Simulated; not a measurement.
## Single-point calculation of C$_{2}$HCl$_{2}$Ga

C$_{2}$HCl$_{2}$Ga (GaCl2(CCH)), computed with RKS r2SCAN/cc-pVTZ.

Some settings of this run were made unusual or wrong on purpose. The geometry comes from this level: r2SCAN-D4/def2-SVP. Figures and captions count atoms from 1; the log counts them from 0 in places.

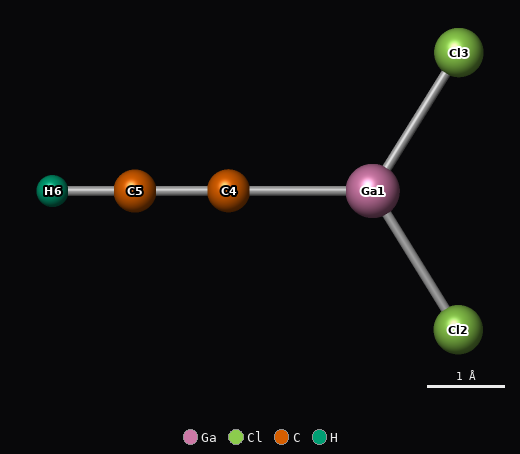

Fig. 1: The structure as given in the input (ball-and-stick view, seen on its broad side; atoms are numbered from 1 in the order of the input). Sticks mark near contacts. Bond lengths as drawn: Cl–Ga 2.13 Å, C–C 1.22 Å, C–Ga 1.88 Å and C–H 1.08 Å.

### The input
```yaml
crystal:
  periodic: [false, false, false]
  atoms:
    - {symbol: Ga, position_ang: [0.575960, 0.999379, 0.003942]}
    - {symbol: Cl, position_ang: [2.703315, 1.062961, 0.041410]}
    - {symbol: Cl, position_ang: [-0.426612, 2.876732, -0.028890]}
    - {symbol: C, position_ang: [-0.366347, -0.629084, -0.000331]}
    - {symbol: C, position_ang: [-0.974397, -1.688495, -0.005967]}
    - {symbol: H, position_ang: [-1.511920, -2.621484, -0.010175]}
basis:
  gaussian: {orbitals: cc-pVTZ, final_grid: {core_spheres: 1, valence_spheres: 1, degree: 5}}
hamiltonian: {xc: {name: r2SCAN}}
scf: {lower_state_search: off}
output: {forces: true}
```

Machine: 4 threads of Arm Neoverse V2, 23 GiB of memory available, shared host.

Command:
```bash
dft run in.yaml --threads 4 --pin off --events-out ev --progress --plain --max-ram 3916MiB
```

### The program's output
```
Functional definition: r2SCAN
  name "r2SCAN"
  cite "Furness, Kaplan, Ning, Perdew & Sun, J. Phys. Chem. Lett. 11, 8208 (2020) doi:10.1021/acs.jpclett.0c02405"
  cite "Furness, Kaplan, Ning, Perdew & Sun, J. Phys. Chem. Lett. 11, 9248 (2020) doi:10.1021/acs.jpclett.0c03077"
  parent r2scan
  parameter k0 = 0.174
  parameter k1 = 0.065
  parameter a1 = 4.9479
  exchange = r2scan_x(k0 = k0, k1 = k1, a1 = a1)
  correlation = r2scan_c
these checks for a lower state are left out or cut short: stability, starts, cluster_reference, orbital_swaps, neighbouring_geometries, increment
1297 factors; their error is unknown
mean field evaluation 1: about -79507.7098 eV, gradient 5.6e1 eV
mean field evaluation 2: about -79487.4179 eV, gradient 9.9e1 eV
mean field evaluation 4: about -79513.4873 eV, gradient 2.1e1 eV
mean field evaluation 8: about -79514.5588 eV, gradient 6.5e-2 eV
mean field evaluation 16: about -79528.3114 eV, gradient 2.5e1 eV
mean field evaluation 32: about -79529.6378 eV, gradient 1.7e-1 eV
mean field -79529.63785921 eV, -2922.6602842011 hartree, gradient 4.8e-6 eV, S^2 0.000000; 0 other end points of the search recorded, 0 dependent functions left out
the calculation of the forces begins
reference -79529.63788316 eV, -2922.6602850812 hartree; 39, 39 occupied and 146, 146 virtual orbitals, 1297 factors
Total energy: -79529.63788316 eV, -2922.6602850812 hartree
Atom 0 at     0.575960     0.999379     0.003942 Å, force     2.155700     4.536928     0.023983 eV/Å
Atom 1 at     2.703315     1.062961     0.041410 Å, force     2.693308    -8.267614     0.095987 eV/Å
Atom 2 at    -0.426612     2.876732    -0.028890 Å, force    -8.298557    -2.207519    -0.148653 eV/Å
Atom 3 at    -0.366347    -0.629084    -0.000331 Å, force    -6.718215   -11.865223    -0.009746 eV/Å
Atom 4 at    -0.974397    -1.688495    -0.005967 Å, force     7.273077    12.776383     0.012953 eV/Å
Atom 5 at    -1.511920    -2.621484    -0.010175 Å, force     2.894688     5.027045     0.025476 eV/Å
Dipole moment:    -0.244268    -0.420617    -0.001549 e Å
Checks for a lower state left out: stability, starts, cluster_reference, orbital_swaps, neighbouring_geometries, increment
```

### What the run reported

| quantity | value |
| --- | --- |
| outcome | converged |
| total energy | −79529.6379 eV |
| largest force (length of the vector) | 14.701 eV/Å |
| dipole moment | 2.34 D |
| wall time | 2.7 s (CPU time 9.2 s) |
| peak memory | 0.42 GiB |

### What went wrong

This input holds a deliberate fault: grid. The run converged all the same; its numbers are those of the faulty input and shouldn't be used.
